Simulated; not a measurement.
**MgW2Br4O4: a trial structure relaxed**

Where does MgW2Br4O4 go from the start given, structure listed in a database for this formula (P1, No. 1)?

Computed with an electronic-structure code (DFT PBE, scalar-relativistic, plane waves, PAW, unless a step's input says otherwise).

1 further run of the same task is left out (set aside as unsound or not needed).

### 1 The structure to begin with

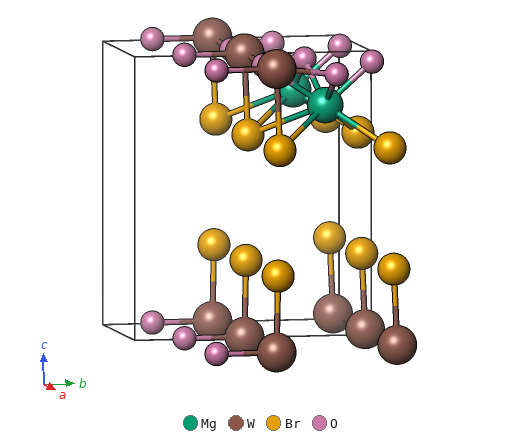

Start, viewed slightly off an axis; magnesium teal, tungsten brown, bromine amber, oxygen pink. 2×1×1 cells are drawn. Atoms on the faces are drawn again on the opposite ones.

As a file:

```
CELL_PARAMETERS angstrom
3.90211 0.00000 0.00000
-0.02487 7.88288 0.00000
-0.00338 -0.10559 9.19973
ATOMIC_POSITIONS crystal
Mg 0.49732 0.73838 0.84217
W 0.00012 0.97489 0.01888
W 0.99821 0.46434 0.00306
Br 0.99859 0.94438 0.71439
Br 0.00041 0.96043 0.28630
Br 0.00441 0.47789 0.71536
Br 0.00054 0.47045 0.27227
O 0.49993 0.93572 0.99145
O 0.99881 0.71851 0.97887
O 0.49995 0.47606 0.98834
O 0.00172 0.20984 0.00318
```

### 2 Probe: one point at the start

File input.yaml:

```yaml
crystal:
  lattice:
    - [3.9021147886, 0.0, 0.0]
    - [-0.0248749817, 7.8828752342, 0.0]
    - [-0.0033797169, -0.1055897853, 9.1997250938]
  atoms:
    - { symbol: Mg, position: [0.49732287, 0.73838399, 0.84217153] }
    - { symbol: W, position: [0.0001189, 0.97489056, 0.01888108] }
    - { symbol: W, position: [0.99821063, 0.46434455, 0.00305655] }
    - { symbol: Br, position: [0.99858689, 0.94438078, 0.71439293] }
    - { symbol: Br, position: [0.00040601, 0.96042832, 0.28630398] }
    - { symbol: Br, position: [0.0044065, 0.47788528, 0.71536256] }
    - { symbol: Br, position: [0.00053848, 0.47045491, 0.27227264] }
    - { symbol: O, position: [0.49993004, 0.9357238, 0.9914471] }
    - { symbol: O, position: [0.99880525, 0.71851197, 0.97887074] }
    - { symbol: O, position: [0.49995475, 0.47606049, 0.98834434] }
    - { symbol: O, position: [0.00171967, 0.20984433, 0.00318256] }
basis:
  ecutwfc: 420
kpoints:
  mp_grid: { grid: [6, 2, 2] }
hamiltonian:
  xc: pbe
scf:
  occupations: { method: gaussian, width: 0.1 }
  lower_state_search: "off"
output:
  forces: true
  stress: true
  eigenvalues: true
```

The run is started by

```
dft run input.yaml --threads 1 --pin off --max-ram 2560MiB --backend cpu --events-out ev --progress --plain --runs-dir out
```

Log:

```text
Warning: RAYON_NUM_THREADS=1 ignored (pool sized by the plan → 1); use --threads N
Engine: dft, aarch64-unknown-linux-gnu
Pseudopotentials: kind: paw
Pseudopotential: Mg, paw, valence charge 10, recommended cutoff 420 eV (normal), Mg.paw
Pseudopotential: W, paw, valence charge 14, recommended cutoff 420 eV (normal), W.paw
Pseudopotential: Br, paw, valence charge 7, recommended cutoff 420 eV (normal), Br.paw
Pseudopotential: O, paw, valence charge 6, recommended cutoff 420 eV (normal), O.paw
Functional definition: PBE
  parameter kappa = 0.804
  parameter beta = 0.06672455060314922
  exchange = pbe_x(kappa = kappa, mu = beta*pi^2/3)
  correlation = pbe_c(beta = beta)
Crystal: 11 atoms, lattice volume = 282.982 Å³
Basis set: ecut = 420 eV, 5545 PW (Γ), exchange–correlation on 54×108×128 points (8 copies of the dense FFT grid, shifted against one another)
Bands: 56, of which v1, the nominal top of the filled ones, is band 45 counted from 1 (44 counted from 0)
Symmetry: 1 space group operations
Space group: P1 (ITA 1), of the structure as read, at distance tolerance 6.6e-5 Å
k-points: 16 of 24 (time reversal used)
Non-local potential: Mg, projectors of the file, l = 0: 3, l = 1: 2, l = 2: 1
Non-local potential: W, projectors of the file, l = 0: 3, l = 1: 2, l = 2: 2, l = 3: 1
Non-local potential: Br, projectors of the file, l = 0: 2, l = 1: 2, l = 2: 2
Non-local potential: O, projectors of the file, l = 0: 2, l = 1: 2, l = 2: 1
PAW form: soft (Blöchl's): semilocal exchange-correlation on the pseudo side does not see the compensation charge
PAW one-centre angular grid: Mg, 110 points (default); XC on 64 Gauss nodes
PAW one-centre angular grid: W, 590 points (default); XC on 64 Gauss nodes
PAW one-centre angular grid: Br, 110 points (default); XC on 64 Gauss nodes
PAW one-centre angular grid: O, 110 points (default); XC on 64 Gauss nodes
Initial density: superposition of atomic densities (neutral atoms: chi_scale 0, normalization atom), corrected by the library's trained network
Initial wavefunctions: pseudopotential atomic-orbital guess
Functional: x = pbe(κ = 0.804, μ = 0.2195149727645171), c = pbe(β = 0.06672455060314922)
SCF iter   1: F=—  HF=-36102.034744 eV  |F-HF|=—  |Δ(HF+E_count)|=         —  Δρ=5.68e-3  dr2=1.80e-1  ethr=1.77e-3  ⟨swp⟩=8.9  Hψ=4260  notcnv=0
preconditioner: auto → LDOS  [metal: Δε(μ)=0.022 eV  Ē_g=10.081 eV  σ=0.100 eV  W_gap=0.12  n_scr=56 (ndim 8)  ℏωp=17.9 eV  f_vac=0.242  D(μ)=11.57/eV (n_scr^D=98)  β→1.0]
SCF iter   2: F=—  HF=-36102.020306 eV  |F-HF|=—  |Δ(HF+E_count)|=   1.44e-2  Δρ=3.85e-3  dr2=5.55e-2  ethr=2.00e-4  ⟨swp⟩=2.1  Hψ=1585  notcnv=0  defer=39
SCF iter   3: F=—  HF=-36102.012851 eV  |F-HF|=—  |Δ(HF+E_count)|=   7.45e-3  Δρ=1.92e-3  dr2=2.94e-2  ethr=6.17e-5  ⟨swp⟩=2.0  Hψ=1294  notcnv=0  defer=39
SCF iter   4: F=—  HF=-36102.010885 eV  |F-HF|=—  |Δ(HF+E_count)|=   1.97e-3  Δρ=1.49e-3  dr2=1.64e-2  ethr=3.27e-5  ⟨swp⟩=2.0  Hψ=1071  notcnv=0  defer=39
SCF iter   5: F=—  HF=-36102.009064 eV  |F-HF|=—  |Δ(HF+E_count)|=   1.82e-3  Δρ=8.34e-4  dr2=5.08e-3  ethr=1.82e-5  ⟨swp⟩=2.0  Hψ=956  notcnv=0  defer=39
SCF iter   6: F=—  HF=-36102.008389 eV  |F-HF|=—  |Δ(HF+E_count)|=   6.74e-4  Δρ=4.23e-4  dr2=8.49e-4  ethr=5.65e-6  ⟨swp⟩=1.8  Hψ=930  notcnv=0  defer=39
SCF iter   7: F=—  HF=-36102.008317 eV  |F-HF|=—  |Δ(HF+E_count)|=   7.27e-5  Δρ=1.95e-4  dr2=1.40e-4  ethr=9.43e-7  ⟨swp⟩=2.0  Hψ=1163  notcnv=0  defer=39
SCF iter   8: F=—  HF=-36102.008318 eV  |F-HF|=—  |Δ(HF+E_count)|=   9.46e-7  Δρ=9.20e-5  dr2=2.36e-5  ethr=1.56e-7  ⟨swp⟩=2.5  Hψ=1313  notcnv=0  defer=39
SCF iter   9: F=—  HF=-36102.008165 eV  |F-HF|=—  |Δ(HF+E_count)|=   1.53e-4  Δρ=3.80e-5  dr2=7.26e-6  ethr=2.62e-8  ⟨swp⟩=2.2  Hψ=1516  notcnv=0  defer=30
SCF iter  10: F=—  HF=-36102.008164 eV  |F-HF|=—  |Δ(HF+E_count)|=   2.48e-7  Δρ=1.80e-5  dr2=1.84e-6  ethr=8.06e-9  ⟨swp⟩=2.0  Hψ=892  notcnv=0  defer=30
SCF iter  11: F=—  HF=-36102.008164 eV  |F-HF|=—  |Δ(HF+E_count)|=   1.01e-7  Δρ=1.37e-5  dr2=1.23e-6  ethr=2.05e-9  ⟨swp⟩=2.1  Hψ=1166  notcnv=0  defer=30
SCF iter  12: F=—  HF=-36102.008164 eV  |F-HF|=—  |Δ(HF+E_count)|=   8.34e-8  Δρ=7.27e-6  dr2=3.54e-7  ethr=1.37e-9  ⟨swp⟩=1.2  Hψ=860  notcnv=0  defer=30
SCF iter  13: F=—  HF=-36102.008164 eV  |F-HF|=—  |Δ(HF+E_count)|=   1.72e-8  Δρ=4.79e-6  dr2=1.35e-7  ethr=3.94e-10  ⟨swp⟩=1.3  Hψ=875  notcnv=0  defer=30
SCF iter  14: F=-36102.008164 eV  HF=-36102.008164 eV  |F-HF|=2.82e-8  |Δ(HF+E_count)|=   7.58e-9  Δρ=2.12e-6  dr2=3.19e-8  ethr=1.11e-10  ⟨swp⟩=13.6  Hψ=3602  notcnv=0
SCF 1 converged in 14 iterations: F = -36102.008164 eV  dr2 = 3.19e-8
SCF converged after 14 iterations
Free energy (F): -36102.008164 eV
Harris-Foulkes:  -36102.008164 eV  (|F-HF|=2.82e-8)
Internal energy: -36101.942012 eV  (E = F + TS)
E sigma→0 (E₀):  -36101.975088 eV
Entropy (-TS):   -0.066152 eV (-6.014 meV/atom)
Fermi energy:    4.188635 eV
--- Per-component energies (eV) ---
  E_band       = -1322.728338
  E_kinetic    = 2192.153559
  E_local      = -13664.115746  (includes V_loc(G=0)·N_el)
  E_nonlocal   = 566.276789
  E_hartree    = 5671.145885
  E_xc         = -1906.324144
  E_vxc        = -1292.778601  (∫ρ·V_xc dr)
  E_paw        = -27035.285862  (= ΣΔE_a)
  E_vpaw       = -466.570759  (= ΣTr[D̂ρ^β])
  E_aug_tail   = 0.009654  (compensation charges beyond the density's cutoff)
  E_ewald      = -1925.802148
  E_smearing   = -0.066152  (= −TS)
  E_closure    = -0.000000  (closes the sum)
  Σ components = -36102.008164   (vs F -36102.008164, Δ=0.00e0)
--- Forces (eV/Å), atoms counted from 1 ---
  atom   1  Mg     0.00382020    -0.44954178     0.07855453
  atom   2  W      0.01495897    -0.43306197    -1.18612508
  atom   3  W      0.05081291    -0.19023936    -0.84772167
  atom   4  Br    -0.00376967     0.01273032     0.14100405
  atom   5  Br    -0.00099120     0.13772774    -0.59466997
  atom   6  Br     0.00175196     0.02623644     0.06102797
  atom   7  Br    -0.00226858    -0.00339721    -0.37615838
  atom   8  O     -0.00660341     1.06183090     0.90752255
  atom   9  O      0.01717870    -0.36868353     0.70935886
  atom  10  O     -0.01701520    -0.11343994     0.45363902
  atom  11  O     -0.05786902     0.31989030     0.65356451
  max |Σ_I F_I| component: 5.19e-5 eV/Å
--- Stress (GPa, compression-positive) ---
       -4.264235       0.052245      -0.004085
        0.052245      -4.591719       0.459392
       -0.004085       0.459392      -1.837226
  P = ⅓ Tr σ = -3.5644 GPa (-35.644 kbar)
--- Band table (eV; the first three rows and the last of 16) ---
  k-point 0: bands = ["-72.6394", "-72.0555", "-71.9416", "-39.4040", "-39.3904", "-39.3858", "-36.4286", "-36.2242", "-36.1822", "-36.1618", "-36.1355", "-36.0374", "-16.1765", "-15.8203", "-15.4938", "-14.7087", "-11.2200", "-11.0413", "-11.0000", "-10.7705", "-4.3475", "-2.4417", "-2.3294", "-1.6514", "-1.4960", "-1.0558", "-1.0333", "-0.9775", "-0.8036", "-0.6960", "-0.4576", "-0.0728", "0.3630", "0.4594", "0.5780", "1.2042", "1.3648", "1.4573", "1.4831", "1.5440", "1.6306", "1.7448", "1.9114", "2.1142", "3.4440", "4.1461", "4.1652", "4.3550", "5.5703", "5.9783", "6.0594", "6.4369", "6.7844", "7.4397", "8.6501", "8.9580"]
  k-point 1: bands = ["-72.6394", "-72.0555", "-71.9416", "-39.4040", "-39.3904", "-39.3858", "-36.4286", "-36.2242", "-36.1822", "-36.1617", "-36.1355", "-36.0374", "-16.1765", "-15.8203", "-15.4938", "-14.7087", "-11.1920", "-11.0533", "-10.9946", "-10.7980", "-4.3462", "-2.4419", "-2.3283", "-1.6385", "-1.4858", "-1.0550", "-0.8777", "-0.8049", "-0.7949", "-0.6876", "-0.4864", "-0.0541", "0.3219", "0.4580", "0.6196", "1.0253", "1.1633", "1.2460", "1.3328", "1.4834", "1.5196", "1.7973", "1.9620", "2.1566", "3.4386", "4.1165", "4.1345", "4.3350", "5.5723", "6.0593", "6.4143", "6.9256", "7.1834", "7.4690", "8.5453", "9.0322"]
  k-point 2: bands = ["-72.6394", "-72.0555", "-71.9416", "-39.4040", "-39.3904", "-39.3858", "-36.4265", "-36.2242", "-36.1822", "-36.1621", "-36.1367", "-36.0380", "-16.0292", "-15.8708", "-15.3571", "-15.0135", "-11.1966", "-11.0570", "-10.9897", "-10.7899", "-3.1380", "-2.9605", "-2.3848", "-1.9735", "-1.3944", "-1.0897", "-1.0657", "-0.9852", "-0.8302", "-0.8139", "-0.5207", "-0.2037", "0.0868", "0.2639", "0.7215", "1.1579", "1.3192", "1.4217", "1.4398", "1.5024", "1.7436", "1.7569", "1.7963", "2.0981", "4.0048", "4.1695", "4.2492", "4.4442", "4.9337", "5.4699", "6.0985", "6.4005", "7.2692", "8.1968", "8.6099", "9.1199"]
  k-point 15: bands = ["-72.6393", "-72.0552", "-71.9414", "-39.4038", "-39.3905", "-39.3876", "-36.4238", "-36.2798", "-36.2419", "-36.1595", "-36.1342", "-36.0351", "-15.4109", "-15.1379", "-15.0004", "-14.6771", "-11.0131", "-10.9144", "-10.8752", "-10.6805", "-4.4183", "-4.1088", "-3.0464", "-2.9568", "-2.5827", "-2.4344", "-2.0012", "-1.9447", "-1.3651", "-1.1544", "-0.6319", "-0.5923", "0.0988", "0.4763", "0.5720", "0.6813", "0.6991", "1.0536", "1.0900", "1.1065", "1.3723", "1.6461", "1.7147", "1.8884", "4.3021", "4.9235", "4.9289", "5.6741", "5.8764", "6.4961", "6.9192", "7.4516", "7.5927", "9.9512", "10.0494", "10.1326"]
```

Wall time 27 s (1 thread of Arm Neoverse V1, shared host); peak memory 0.52 GiB.

Read-out: pressure -3.6 GPa, largest force 1.40 eV/Å, gap on this mesh none (metal). Stress or forces are large, so a loose relaxation on a coarse mesh comes first.

(Part 1 of 3 ends here.)
